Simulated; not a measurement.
**Molecular dynamics of C₂H₆InN (part 1 of 2)**

C₂H₆InN, computed with RKS BLYP/def2-SVP.

The geometry comes from this level: PBE0-D4/def2-TZVP.

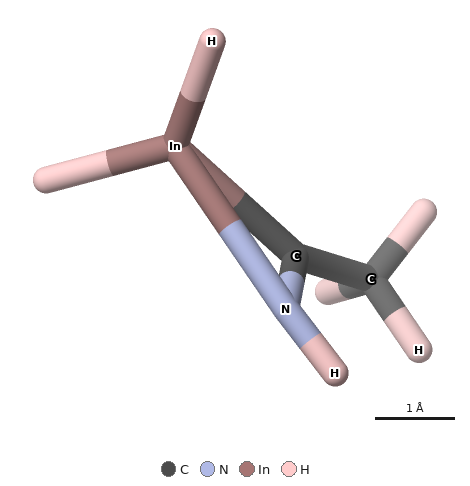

Figure 1. The structure as given in the input (stick view, seen at a tilt). Sticks mark near contacts. Bond lengths as drawn: C–C 1.49 Å, C–H 1.09 to 1.10 Å, C–In 2.16 Å, C–N 1.27 Å, H–In 1.72 Å, H–N 1.03 Å and In–N 2.55 Å.

Key numbers

| quantity | value |
| --- | --- |
| outcome | finished |
| mean temperature over the second half | 476 K |
| trajectory | 30 steps, 15 fs |
| ensemble | nvt_nose_hoover |
| temperature in the input | 700 K |
| time step | 0.5 fs |
| potential energy (last step) | −8827.9265 eV |
| SCF solution under orbital rotations (last step) | stable |
| largest force (length of the vector) (last step) | 1.741 eV/Å |
| dipole moment (last step) | 3.24 D |
| hardware | 4 threads of Arm Neoverse N1, 23 GiB of memory available, shared host |
| wall time | 54 s (CPU time 3.2 min) |
| peak memory | 0.41 GiB |

Notes

So short a trajectory is not equilibrated. The mean temperature stays far from the 700 K of the thermostat over the second half: the run isn't equilibrated.

Input file
```yaml
crystal:
  periodic: [false, false, false]
  atoms:
    - {symbol: C, position_ang: [1.283319, -0.841904, -0.015540]}
    - {symbol: C, position_ang: [-0.047898, -0.182048, 0.027276]}
    - {symbol: N, position_ang: [-1.165183, -0.765709, 0.206668]}
    - {symbol: In, position_ang: [-0.989098, 1.756716, -0.127677]}
    - {symbol: H, position_ang: [1.934200, -0.425390, 0.758585]}
    - {symbol: H, position_ang: [1.770487, -0.643302, -0.974506]}
    - {symbol: H, position_ang: [1.203351, -1.926476, 0.128415]}
    - {symbol: H, position_ang: [-1.110280, -1.785108, 0.330020]}
    - {symbol: H, position_ang: [-1.295583, 2.596655, 1.340932]}
    - {symbol: H, position_ang: [-1.583324, 2.216557, -1.674164]}
basis:
  gaussian: {orbitals: def2-SVP}
hamiltonian: {xc: {name: BLYP}}
md: {timestep: 0.5 fs, n_steps: 30, ensemble: nvt_nose_hoover, temperature: 700, initial_velocities: maxwell_boltzmann, seed: 87}
```

Run as:
```bash
dft run in.yaml --threads 4 --pin off --events-out ev --progress --plain --max-ram 10444MiB
```

Output
```
Functional definition: BLYP
  name "BLYP"
  cite "Becke, Phys. Rev. A 38, 3098 (1988) doi:10.1103/PhysRevA.38.3098"
  cite "Lee, Yang & Parr, Phys. Rev. B 37, 785 (1988) doi:10.1103/PhysRevB.37.785"
  parameter beta = 0.0042
  parameter a = 0.04918
  parameter b = 0.132
  parameter c = 0.2533
  parameter d = 0.349
  exchange = b88_x(beta = beta)
  correlation = lyp_c(a = a, b = b, c = c, d = d)
1152 factors; their error is unknown
mean field evaluation 1: about -8816.5108 eV, gradient 6.7e1 eV
mean field evaluation 2: about -8753.9370 eV, gradient 1.4e2 eV
mean field evaluation 4: about -8827.5615 eV, gradient 1.7e1 eV
mean field evaluation 8: about -8828.2379 eV, gradient 8.5e-2 eV
mean field evaluation 16: about -8828.1942 eV, gradient 2.9e-5 eV
mean field -8828.19422989 eV, -324.4301539835 hartree, gradient 2.9e-5 eV, S^2 0.000000; 0 other end points of the search recorded, 0 dependent functions left out
the calculation of the forces begins
reference -8828.19460293 eV, -324.4301676926 hartree; 23, 23 occupied and 75, 75 virtual orbitals, 1152 factors
md step     0: t =     0.00 fs  T =   700.0 K  F+E_penalty+E_count = -8828.19422989 eV  E_kin = 0.723856 eV  conserved = -8827.47037390 eV  (28 SCF iters)
these checks for a lower state are left out or cut short: starts, cluster_reference, orbital_swaps, neighbouring_geometries, increment
1152 factors; their error is unknown
mean field -8828.20227003 eV, -324.4304494533 hartree, gradient 7.8e-6 eV, S^2 0.000000; 0 other end points of the search recorded, 0 dependent functions left out
the calculation of the forces begins
reference -8828.20264357 eV, -324.4304631804 hartree; 23, 23 occupied and 75, 75 virtual orbitals, 1152 factors
md step     1: t =     0.50 fs  T =   707.7 K  F+E_penalty+E_count = -8828.20227003 eV  E_kin = 0.731852 eV  conserved = -8827.47041813 eV  (33 SCF iters)
[... from here on the SCF iterations and repeated set-up lines of each step are left out, up to the last step ...]
md step     2: t =     1.00 fs  T =   698.8 K  F+E_penalty+E_count = -8828.19286416 eV  E_kin = 0.722633 eV  conserved = -8827.47023100 eV  (32 SCF iters)
md step     3: t =     1.50 fs  T =   675.7 K  F+E_penalty+E_count = -8828.16862101 eV  E_kin = 0.698697 eV  conserved = -8827.46992316 eV  (32 SCF iters)
md step     4: t =     2.00 fs  T =   642.7 K  F+E_penalty+E_count = -8828.13419682 eV  E_kin = 0.664607 eV  conserved = -8827.46959033 eV  (32 SCF iters)
md step     5: t =     2.50 fs  T =   604.9 K  F+E_penalty+E_count = -8828.09480744 eV  E_kin = 0.625527 eV  conserved = -8827.46928468 eV  (31 SCF iters)
md step     6: t =     3.00 fs  T =   567.0 K  F+E_penalty+E_count = -8828.05534453 eV  E_kin = 0.586331 eV  conserved = -8827.46902560 eV  (31 SCF iters)
md step     7: t =     3.50 fs  T =   533.0 K  F+E_penalty+E_count = -8828.01998752 eV  E_kin = 0.551187 eV  conserved = -8827.46882426 eV  (32 SCF iters)
md step     8: t =     4.00 fs  T =   506.1 K  F+E_penalty+E_count = -8827.99196147 eV  E_kin = 0.523302 eV  conserved = -8827.46870140 eV  (32 SCF iters)
md step     9: t =     4.50 fs  T =   487.9 K  F+E_penalty+E_count = -8827.97319491 eV  E_kin = 0.504576 eV  conserved = -8827.46868525 eV  (32 SCF iters)
md step    10: t =     5.00 fs  T =   478.9 K  F+E_penalty+E_count = -8827.96389676 eV  E_kin = 0.495197 eV  conserved = -8827.46879780 eV  (32 SCF iters)
md step    11: t =     5.50 fs  T =   477.1 K  F+E_penalty+E_count = -8827.96226174 eV  E_kin = 0.493363 eV  conserved = -8827.46903509 eV  (32 SCF iters)
md step    12: t =     6.00 fs  T =   479.1 K  F+E_penalty+E_count = -8827.96458275 eV  E_kin = 0.495412 eV  conserved = -8827.46935416 eV  (32 SCF iters)
md step    13: t =     6.50 fs  T =   480.2 K  F+E_penalty+E_count = -8827.96598068 eV  E_kin = 0.496552 eV  conserved = -8827.46966719 eV  (32 SCF iters)
md step    14: t =     7.00 fs  T =   476.0 K  F+E_penalty+E_count = -8827.96180663 eV  E_kin = 0.492252 eV  conserved = -8827.46985543 eV  (32 SCF iters)
md step    15: t =     7.50 fs  T =   464.2 K  F+E_penalty+E_count = -8827.94946751 eV  E_kin = 0.480026 eV  conserved = -8827.46981079 eV  (32 SCF iters)
md step    16: t =     8.00 fs  T =   445.8 K  F+E_penalty+E_count = -8827.93001922 eV  E_kin = 0.460965 eV  conserved = -8827.46949879 eV  (32 SCF iters)
md step    17: t =     8.50 fs  T =   425.6 K  F+E_penalty+E_count = -8827.90858125 eV  E_kin = 0.440094 eV  conserved = -8827.46901112 eV  (30 SCF iters)
md step    18: t =     9.00 fs  T =   410.9 K  F+E_penalty+E_count = -8827.89285328 eV  E_kin = 0.424911 eV  conserved = -8827.46855111 eV  (32 SCF iters)
md step    19: t =     9.50 fs  T =   408.5 K  F+E_penalty+E_count = -8827.89000665 eV  E_kin = 0.422374 eV  conserved = -8827.46833373 eV  (32 SCF iters)
md step    20: t =    10.00 fs  T =   421.4 K  F+E_penalty+E_count = -8827.90344010 eV  E_kin = 0.435782 eV  conserved = -8827.46846138 eV  (32 SCF iters)
md step    21: t =    10.50 fs  T =   448.0 K  F+E_penalty+E_count = -8827.93120614 eV  E_kin = 0.463251 eV  conserved = -8827.46887527 eV  (32 SCF iters)
md step    22: t =    11.00 fs  T =   482.0 K  F+E_penalty+E_count = -8827.96683545 eV  E_kin = 0.498475 eV  conserved = -8827.46941324 eV  (32 SCF iters)
md step    23: t =    11.50 fs  T =   515.5 K  F+E_penalty+E_count = -8828.00177414 eV  E_kin = 0.533072 eV  conserved = -8827.46990579 eV  (32 SCF iters)
md step    24: t =    12.00 fs  T =   540.7 K  F+E_penalty+E_count = -8828.02804087 eV  E_kin = 0.559178 eV  conserved = -8827.47023265 eV  (32 SCF iters)
md step    25: t =    12.50 fs  T =   552.6 K  F+E_penalty+E_count = -8828.04017426 eV  E_kin = 0.571386 eV  conserved = -8827.47033768 eV  (32 SCF iters)
md step    26: t =    13.00 fs  T =   549.0 K  F+E_penalty+E_count = -8828.03620187 eV  E_kin = 0.567716 eV  conserved = -8827.47022215 eV  (32 SCF iters)
md step    27: t =    13.50 fs  T =   531.6 K  F+E_penalty+E_count = -8828.01769904 eV  E_kin = 0.549694 eV  conserved = -8827.46993062 eV  (32 SCF iters)
md step    28: t =    14.00 fs  T =   504.5 K  F+E_penalty+E_count = -8827.98910276 eV  E_kin = 0.521676 eV  conserved = -8827.46954052 eV  (32 SCF iters)
md step    29: t =    14.50 fs  T =   473.5 K  F+E_penalty+E_count = -8827.95649039 eV  E_kin = 0.489647 eV  conserved = -8827.46914256 eV  (32 SCF iters)
these checks for a lower state are left out or cut short: starts, cluster_reference, orbital_swaps, neighbouring_geometries, increment
1152 factors; their error is unknown
mean field -8827.92612968 eV, -324.4203014825 hartree, gradient 2.1e-5 eV, S^2 0.000000; 0 other end points of the search recorded, 0 dependent functions left out
the calculation of the forces begins
reference -8827.92650912 eV, -324.4203154266 hartree; 23, 23 occupied and 75, 75 virtual orbitals, 1152 factors
1152 factors; their error is unknown
mean field evaluation 256: about -8827.9710 eV, gradient 5.0e-1 eV
mean field -8827.92612968 eV, -324.4203014825 hartree, gradient 2.8e-5 eV, S^2 0.000000; 1 other end points of the search recorded, 0 dependent functions left out
the calculation of the forces begins
reference -8827.92650912 eV, -324.4203154266 hartree; 23, 23 occupied and 75, 75 virtual orbitals, 1152 factors
md step    30: t =    15.00 fs  T =   444.6 K  F+E_penalty+E_count = -8827.92612968 eV  E_kin = 0.459788 eV  conserved = -8827.46882181 eV  (30 SCF iters)
```

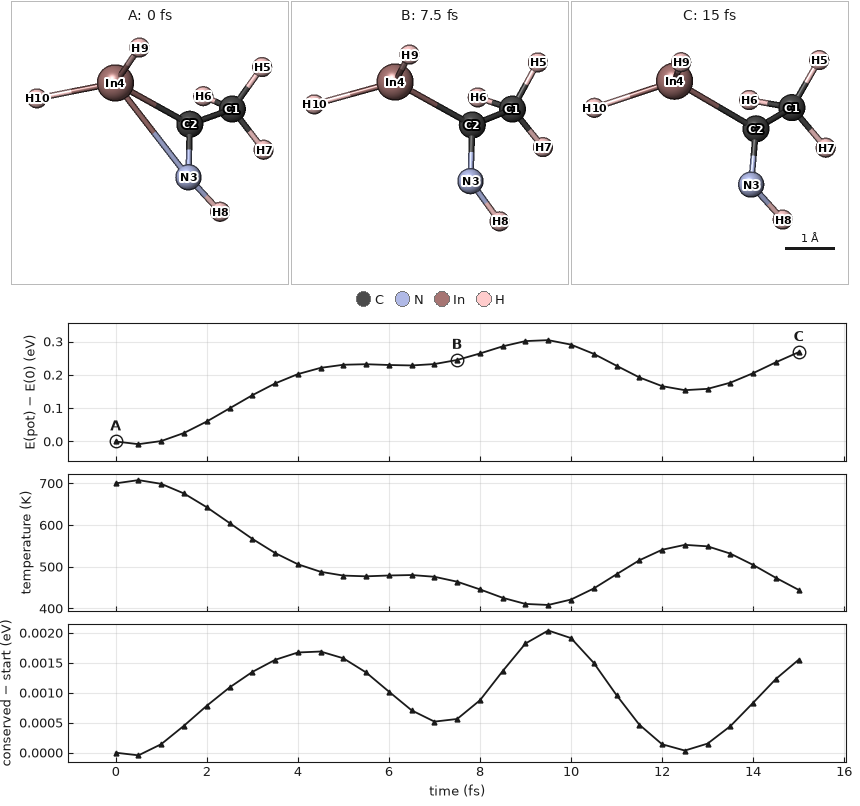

Figure 2. Frames of the molecular dynamics (ball-and-stick, seen at a tilt) above the curves, on which the letters mark them. The trajectory kept here has 31 frames over 15 fs. The temperature starts at 700 K, ranges from 408 to 708 K and averages 476 K over the second half. The potential energy ends 0.268 eV above its first value. The conserved quantity stays within 0.0021 eV. After an unweighted best fit of the last frame on the first, the root-mean-square displacement is 0.19 Å, and H9 has moved furthest (0.34 Å).

```
Total energy: -8827.92650912 eV, -324.4203154266 hartree
Atom 0 at     1.309834    -0.815155    -0.042730 Å, force     0.294627    -0.045020    -0.947851 eV/Å
Atom 1 at    -0.105051    -0.290610     0.157904 Å, force     0.929238     0.732156    -0.388907 eV/Å
Atom 2 at    -1.194861    -0.934717     0.201041 Å, force    -0.415221    -1.056396     0.413210 eV/Å
Atom 3 at    -0.976889     1.786497    -0.132070 Å, force    -0.579570    -0.509485    -0.266499 eV/Å
Atom 4 at     2.108549    -0.328395     0.614079 Å, force    -0.802780    -0.363878    -0.568154 eV/Å
Atom 5 at     1.522116    -0.506888    -1.160598 Å, force     0.081617    -0.639901     1.617578 eV/Å
Atom 6 at     1.345145    -1.960648     0.065599 Å, force     0.085612     1.026925    -0.155446 eV/Å
Atom 7 at    -1.079333    -1.994987     0.260403 Å, force    -0.098461     0.686107    -0.122763 eV/Å
Atom 8 at    -1.772509     2.635633     1.149414 Å, force     0.119514     0.211600     0.433990 eV/Å
Atom 9 at    -1.818325     2.119273    -1.673600 Å, force     0.385424    -0.042109    -0.015158 eV/Å
Dipole moment:     0.616145    -0.272272     0.000646 e Å
```

Trajectory as extended XYZ (Å, eV, eV/Å), 20 of the 31 frames kept, from step=0 to step=30
```
10
Properties=species:S:1:pos:R:3:forces:R:3 step=0 time_fs=0.0 energy=-8828.19423 temperature=700.0
C     1.2833   -0.8419   -0.0155    0.0037   0.0389  -0.0054
C    -0.0479   -0.1820    0.0273    0.6950   0.1545  -0.0858
N    -1.1652   -0.7657    0.2067   -1.0400   0.0951   0.0866
In   -0.9891    1.7567   -0.1277   -0.0150   0.4446  -0.0545
H     1.9342   -0.4254    0.7586    0.3715   0.1994   0.3731
H     1.7705   -0.6433   -0.9745    0.2917   0.0929  -0.4725
H     1.2034   -1.9265    0.1284   -0.0125  -0.5557   0.0711
H    -1.1103   -1.7851    0.3300   -0.0516  -0.6775   0.0904
H    -1.2956    2.5967    1.3409   -0.0936   0.1410   0.2919
H    -1.5833    2.2166   -1.6742   -0.1492   0.0668  -0.2949
10
Properties=species:S:1:pos:R:3:forces:R:3 step=2 time_fs=1.0 energy=-8828.19286 temperature=698.8
C     1.2755   -0.8409   -0.0118    1.0694   0.0355  -0.7698
C    -0.0494   -0.1835    0.0344    0.4291  -0.1732   0.0397
N    -1.1628   -0.7810    0.2060   -1.1402   0.7618   0.0116
In   -0.9880    1.7584   -0.1282   -0.0963   0.4404   0.1466
H     1.9638   -0.4064    0.7413    0.0257  -0.0381   0.0950
H     1.7642   -0.6244   -1.0084   -0.1957  -0.1092   0.4587
H     1.2274   -1.9453    0.1060   -0.0548  -0.0471   0.1105
H    -1.1424   -1.7918    0.3286    0.1280  -0.9939   0.1060
H    -1.3425    2.6116    1.3414   -0.0275   0.0471   0.1455
H    -1.6047    2.2095   -1.6654   -0.1376   0.0768  -0.3437
10
Properties=species:S:1:pos:R:3:forces:R:3 step=3 time_fs=1.5 energy=-8828.16862 temperature=675.7
C     1.2719   -0.8403   -0.0101    1.5590   0.0078  -1.0421
C    -0.0500   -0.1843    0.0380    0.2772  -0.3478   0.0994
N    -1.1618   -0.7885    0.2057   -1.1551   0.9479  -0.0081
In   -0.9874    1.7593   -0.1284   -0.1473   0.4483   0.2364
H     1.9789   -0.3969    0.7332   -0.1635  -0.1634  -0.0484
H     1.7607   -0.6153   -1.0242   -0.3769  -0.1946   0.8213
H     1.2393   -1.9551    0.0952   -0.0835   0.2240   0.1308
H    -1.1580   -1.7986    0.3283    0.2060  -0.9967   0.0956
H    -1.3661    2.6193    1.3423    0.0099  -0.0031   0.0672
H    -1.6159    2.2063   -1.6623   -0.1259   0.0775  -0.3522
10
Properties=species:S:1:pos:R:3:forces:R:3 step=5 time_fs=2.5 energy=-8828.09481 temperature=604.9
C     1.2657   -0.8393   -0.0074    2.3637  -0.0582  -1.3982
C    -0.0510   -0.1861    0.0452   -0.0383  -0.6977   0.2084
N    -1.1606   -0.8029    0.2050   -1.1507   0.9937  -0.0057
In   -0.9863    1.7611   -0.1288   -0.2665   0.4764   0.3809
H     2.0075   -0.3794    0.7163   -0.5067  -0.3830  -0.2737
H     1.7505   -0.5985   -1.0493   -0.6012  -0.3184   1.2934
H     1.2623   -1.9727    0.0745   -0.1557   0.6976   0.1802
H    -1.1877   -1.8191    0.3283    0.3558  -0.6788   0.0379
H    -1.4131    2.6346    1.3444    0.0896  -0.1018  -0.0860
H    -1.6391    2.2004   -1.6585   -0.0899   0.0702  -0.3372
```
